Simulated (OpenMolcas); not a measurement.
# Ni⁴⁺: multiconfigurational calculation

Ni⁴⁺, among 2 point charges of −2.5 e at 1.81 Å, linear (D∞h), whose field is part of the energies. Computed at this level: state-averaged SS-CASPT2, IPEA shift 0.25, imaginary shift 0.1 hartree, closed shells 3s 3p correlated, active space 6 electrons in the shell 3d, basis ANO-RCC-VDZP, DKH2 scalar Hamiltonian, spin-orbit coupling by RASSI with atomic mean-field integrals (OpenMolcas).

**Log (extracts)**
```
--- CASPT2 ---
Orbital specifications:
      -----------------------

      Symmetry species                           1   2
                                                ag  au
      Frozen orbitals                            2   3
      Inactive orbitals                          1   3
      Active orbitals                            5   0
      Secondary orbitals                         7  13
      Deleted orbitals                           0   0
      Number of basis functions                 15  19
Type of calculation                        SS-CASPT2
      Fock operator                              state-specific
      IPEA shift                                 0.25
      Real shift                                 0.00
      Imaginary shift                            0.10
      The input orbitals will be transformed to quasi-canonical
Reference energy:       -1520.8907214281
      E2 (Non-variational):      -0.2970031503
      Shift correction:          -0.0000541017
      E2 (Variational):          -0.2970572520
      Total energy:           -1521.1877786801
      Residual norm:              0.0000001159
      Reference weight:           0.96446
      Contributions to the CASPT2 correlation energy
      Active & Virtual Only:         -0.0859700906
      One Inactive Excited:          -0.1477142304
      Two Inactive Excited:          -0.0633188293
Reference energy:       -1520.8907214281
      E2 (Non-variational):      -0.2970027767
      Shift correction:          -0.0000541005
      E2 (Variational):          -0.2970568772
      Total energy:           -1521.1877783052
      Residual norm:              0.0000001159
      Reference weight:           0.96446
      Contributions to the CASPT2 correlation energy
      Active & Virtual Only:         -0.0859698542
      One Inactive Excited:          -0.1477140933
      Two Inactive Excited:          -0.0633188293
::    CASPT2 Root  1     Total energy:  -1521.18777868
::    CASPT2 Root  2     Total energy:  -1521.18777831
::    CASPT2 Root  3     Total energy:  -1521.13939209
::    CASPT2 Root  4     Total energy:  -1521.13939209
::    CASPT2 Root  5     Total energy:  -1521.11528917
--- CASPT2 ---
Orbital specifications:
      -----------------------

      Symmetry species                           1   2
                                                ag  au
      Frozen orbitals                            2   3
      Inactive orbitals                          1   3
      Active orbitals                            5   0
      Secondary orbitals                         7  13
      Deleted orbitals                           0   0
      Number of basis functions                 15  19
Type of calculation                        SS-CASPT2
      Fock operator                              state-specific
      IPEA shift                                 0.25
      Real shift                                 0.00
      Imaginary shift                            0.10
      The input orbitals will be transformed to quasi-canonical
Reference energy:       -1520.7506171965
      E2 (Non-variational):      -0.3030276255
      Shift correction:          -0.0000540212
      E2 (Variational):          -0.3030816467
      Total energy:           -1521.0536988432
      Residual norm:              0.0000003198
      Reference weight:           0.96380
      Contributions to the CASPT2 correlation energy
      Active & Virtual Only:         -0.0868227080
      One Inactive Excited:          -0.1547318566
      Two Inactive Excited:          -0.0614730610
Reference energy:       -1520.7506171965
      E2 (Non-variational):      -0.3030275397
      Shift correction:          -0.0000540211
      E2 (Variational):          -0.3030815608
      Total energy:           -1521.0536987573
      Residual norm:              0.0000003198
      Reference weight:           0.96381
      Contributions to the CASPT2 correlation energy
      Active & Virtual Only:         -0.0868226896
      One Inactive Excited:          -0.1547317998
      Two Inactive Excited:          -0.0614730503
::    CASPT2 Root  1     Total energy:  -1521.05369884
::    CASPT2 Root  2     Total energy:  -1521.05369876
::    CASPT2 Root  3     Total energy:  -1521.05019631
::    CASPT2 Root  4     Total energy:  -1521.04838515
::    CASPT2 Root  5     Total energy:  -1521.04838515
::    CASPT2 Root  6     Total energy:  -1521.04658150
::    CASPT2 Root  7     Total energy:  -1521.04657702
::    CASPT2 Root  8     Total energy:  -1521.04416331
::    CASPT2 Root  9     Total energy:  -1521.04417430
::    CASPT2 Root 10     Total energy:  -1521.04457207
::    CASPT2 Root 11     Total energy:  -1521.04124235
::    CASPT2 Root 12     Total energy:  -1521.04124234
::    CASPT2 Root 13     Total energy:  -1521.03040888
::    CASPT2 Root 14     Total energy:  -1521.03041741
::    CASPT2 Root 15     Total energy:  -1521.01504443
::    CASPT2 Root 16     Total energy:  -1521.01504443
::    CASPT2 Root 17     Total energy:  -1521.01854049
::    CASPT2 Root 18     Total energy:  -1521.01853074
::    CASPT2 Root 19     Total energy:  -1521.01279472
::    CASPT2 Root 20     Total energy:  -1521.01783873
::    CASPT2 Root 21     Total energy:  -1521.01783873
::    CASPT2 Root 22     Total energy:  -1521.01052640
::    CASPT2 Root 23     Total energy:  -1521.00158554
::    CASPT2 Root 24     Total energy:  -1521.00158554
::    CASPT2 Root 25     Total energy:  -1520.99786569
::    CASPT2 Root 26     Total energy:  -1520.99786928
::    CASPT2 Root 27     Total energy:  -1520.98609569
::    CASPT2 Root 28     Total energy:  -1520.98609649
::    CASPT2 Root 29     Total energy:  -1520.97348690
::    CASPT2 Root 30     Total energy:  -1520.97352637
--- CASPT2 ---
Orbital specifications:
      -----------------------

      Symmetry species                           1   2
                                                ag  au
      Frozen orbitals                            2   3
      Inactive orbitals                          1   3
      Active orbitals                            5   0
      Secondary orbitals                         7  13
      Deleted orbitals                           0   0
      Number of basis functions                 15  19
Type of calculation                        SS-CASPT2
      Fock operator                              state-specific
      IPEA shift                                 0.25
      Real shift                                 0.00
      Imaginary shift                            0.10
      The input orbitals will be transformed to quasi-canonical
Reference energy:       -1520.6905772538
      E2 (Non-variational):      -0.3036446069
      Shift correction:          -0.0000575367
      E2 (Variational):          -0.3037021436
      Total energy:           -1520.9942793975
      Residual norm:              0.0000002620
      Reference weight:           0.96335
      Contributions to the CASPT2 correlation energy
      Active & Virtual Only:         -0.0857554551
      One Inactive Excited:          -0.1616324059
      Two Inactive Excited:          -0.0562567458
Reference energy:       -1520.6887608876
      E2 (Non-variational):      -0.3033113953
      Shift correction:          -0.0000577275
      E2 (Variational):          -0.3033691228
      Total energy:           -1520.9921300104
      Residual norm:              0.0000002521
      Reference weight:           0.96343
      Contributions to the CASPT2 correlation energy
      Active & Virtual Only:         -0.0854232346
      One Inactive Excited:          -0.1621443850
      Two Inactive Excited:          -0.0557437757
::    CASPT2 Root  1     Total energy:  -1520.99427940
::    CASPT2 Root  2     Total energy:  -1520.99213001
::    CASPT2 Root  3     Total energy:  -1520.99213001
::    CASPT2 Root  4     Total energy:  -1520.98595639
::    CASPT2 Root  5     Total energy:  -1520.98597709
::    CASPT2 Root  6     Total energy:  -1520.97912180
::    CASPT2 Root  7     Total energy:  -1520.97912480
::    CASPT2 Root  8     Total energy:  -1520.98158196
::    CASPT2 Root  9     Total energy:  -1520.98157850
::    CASPT2 Root 10     Total energy:  -1520.95911093
::    CASPT2 Root 11     Total energy:  -1520.95911091
::    CASPT2 Root 12     Total energy:  -1520.97291181
::    CASPT2 Root 13     Total energy:  -1520.97291181
::    CASPT2 Root 14     Total energy:  -1520.97093203
::    CASPT2 Root 15     Total energy:  -1520.96533471
::    CASPT2 Root 16     Total energy:  -1520.96529396
::    CASPT2 Root 17     Total energy:  -1520.96023607
::    CASPT2 Root 18     Total energy:  -1520.96023601
::    CASPT2 Root 19     Total energy:  -1520.94745117
::    CASPT2 Root 20     Total energy:  -1520.94745120
::    CASPT2 Root 21     Total energy:  -1520.95332337
::    CASPT2 Root 22     Total energy:  -1520.92351486
::    CASPT2 Root 23     Total energy:  -1520.92351486
::    CASPT2 Root 24     Total energy:  -1520.93379286
::    CASPT2 Root 25     Total energy:  -1520.93379286
::    CASPT2 Root 26     Total energy:  -1520.92690627
::    CASPT2 Root 27     Total energy:  -1520.92690618
::    CASPT2 Root 28     Total energy:  -1520.91576727
::    CASPT2 Root 29     Total energy:  -1520.90407867
::    CASPT2 Root 30     Total energy:  -1520.89872952
```

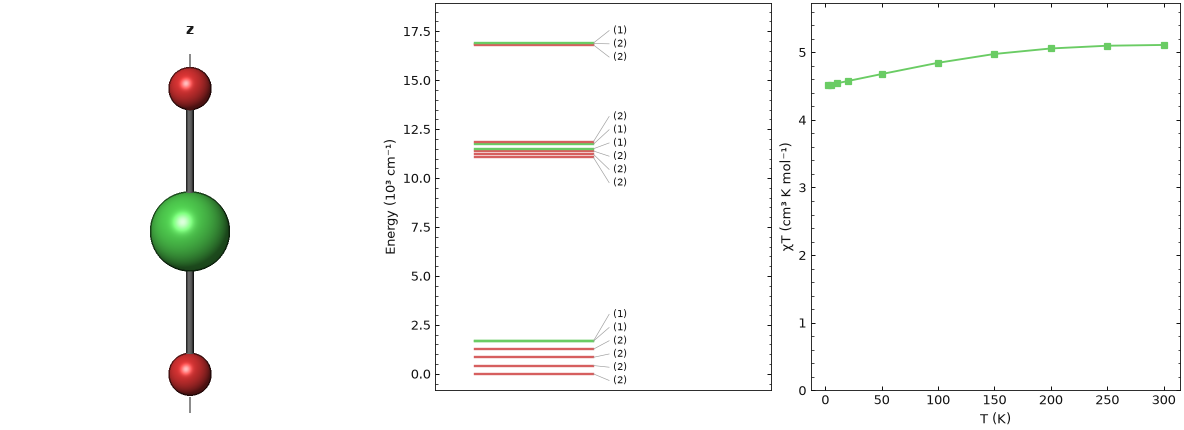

Ni⁴⁺ (3d⁶) among 2 point charges of −2.5 e at 1.81 Å, arranged as: linear (D∞h), with its levels and susceptibility. Labels give the representation in O, Td, D4 or D3 as the site allows (double group for half-integer spin) where it could be assigned and, in brackets, the degeneracy; spin-free states, where drawn, share the zero of the spin-orbit levels. Powder susceptibility by Van Vleck's formula. The ground level is doubly degenerate, 100 % from states of spin multiplicity 5. Its principal g values are 0.00, 0.00 and 12.00, easy-axis. The next level lies at 424 cm⁻¹. χT is 4.51 cm³ K mol⁻¹ at 2 K and 5.11 at 300 K, an effective moment of 6.39 μB.

**Input file**
```
&GATEWAY
Coord
1

Ni 0.0 0.0 0.0
Basis=ANO-RCC-VDZP
Group=XYZ
NoMove
AngMom=0.0 0.0 0.0
AMFI
XField
1 Angstrom 0
0.000000 0.000000 1.810000 -2.500000
&SEWARD
&RASSCF
FileOrb=start.orb
Symmetry=1
Spin=5
nActEl=6 0 0
Inactive=3 6
Ras2=5 0
CIRoot=5 5 1
SDav=5
CIMx=300
Iter=120 100
PrWF=0.3
OrbListing=Nothing
MaxOrb=0
>>> COPY $Project.JobIph JOB001
&RASSCF
FileOrb=start.orb
Symmetry=1
Spin=3
nActEl=6 0 0
Inactive=3 6
Ras2=5 0
CIRoot=45 45 1
SDav=45
CIMx=300
Iter=120 100
PrWF=0.3
OrbListing=Nothing
MaxOrb=0
>>> COPY $Project.JobIph JOB002
&RASSCF
FileOrb=start.orb
Symmetry=1
Spin=1
nActEl=6 0 0
Inactive=3 6
Ras2=5 0
CIRoot=50 50 1
SDav=50
CIMx=300
Iter=120 100
PrWF=0.3
OrbListing=Nothing
MaxOrb=0
>>> COPY $Project.JobIph JOB003
&RASSI
NrOfJobIphs=3 5 45 50
1 2 3 4 5
1 2 3 4 5 6 7 8 9 10 11 12 13 14 15 16 17 18 19 20 21 22 23 24 25 26 27
28 29 30 31 32 33 34 35 36 37 38 39 40 41 42 43 44 45
1 2 3 4 5 6 7 8 9 10 11 12 13 14 15 16 17 18 19 20 21 22 23 24 25 26 27
28 29 30 31 32 33 34 35 36 37 38 39 40 41 42 43 44 45 46 47 48 49 50
IphNames
JOB001
JOB002
JOB003
EJob
SpinOrbit
DIPRint=1.0
SOCoupling=1000.0
Subsets=2
Property=9
'ANGMOM' 1 'ANGMOM' 2 'ANGMOM' 3 'MLTPL  1' 1 'MLTPL  1' 2 'MLTPL  1' 3
'AMFI' 1 'AMFI' 2 'AMFI' 3
SOProperty=3
'ANGMOM' 1 'ANGMOM' 2 'ANGMOM' 3
>>> COPY JOB001 $Project.JobIph
&CASPT2
Multistate=5 1 2 3 4 5
NoMult
Frozen=2 3
IPEA=0.25
Imaginary=0.1
MaxIter=60
WThr=0.0 0.3 0.05
PrWF=0.5
NoMix
>>> COPY JOB002 $Project.JobIph
&CASPT2
Multistate=45 1 2 3 4 5 6 7 8 9 10 11 12 13 14 15 16 17 18 19 20 21 22
23 24 25 26 27 28 29 30 31 32 33 34 35 36 37 38 39 40 41 42 43 44 45
NoMult
Frozen=2 3
IPEA=0.25
Imaginary=0.1
MaxIter=60
WThr=0.0 0.3 0.05
PrWF=0.5
NoMix
>>> COPY JOB003 $Project.JobIph
&CASPT2
Multistate=50 1 2 3 4 5 6 7 8 9 10 11 12 13 14 15 16 17 18 19 20 21 22
23 24 25 26 27 28 29 30 31 32 33 34 35 36 37 38 39 40 41 42 43 44 45 46
47 48 49 50
NoMult
Frozen=2 3
IPEA=0.25
Imaginary=0.1
MaxIter=60
WThr=0.0 0.3 0.05
PrWF=0.5
NoMix
```

The file start.orb holds starting orbitals from an earlier step. A driver script formed the levels outside the program, from RASSI's spin-orbit matrix and the CASPT2 energies (for multi-state variants, the effective Hamiltonian), averaged over the components of each term or state. The log and the time are those of the CASPT2 step.

Launched with:
```bash
OMP_NUM_THREADS=1 MOLCAS_MEM=1689 MOLCAS_PROJECT=a pymolcas a.inp > a.log  # once for each step of the input, in one work folder
```

**Key numbers**

```tsv
quantity	value
outcome	converged
energy of the lowest spin-free term	−1521.18778 hartree
energy of the lowest spin-orbit level	−1521.19204 hartree
CASPT2 correlation energy	−0.2971 hartree
largest spread among components of a term	19.5 cm⁻¹
lowest reference weight	0.958
hardware	1 thread of Arm Neoverse V2, 24 GiB of memory available, shared host
wall time	4.9 s
```

**Remarks**

To bear in mind: point charges lack covalency, field too small at true ligand charges; small active space favours high spin, ground spin may be wrong.
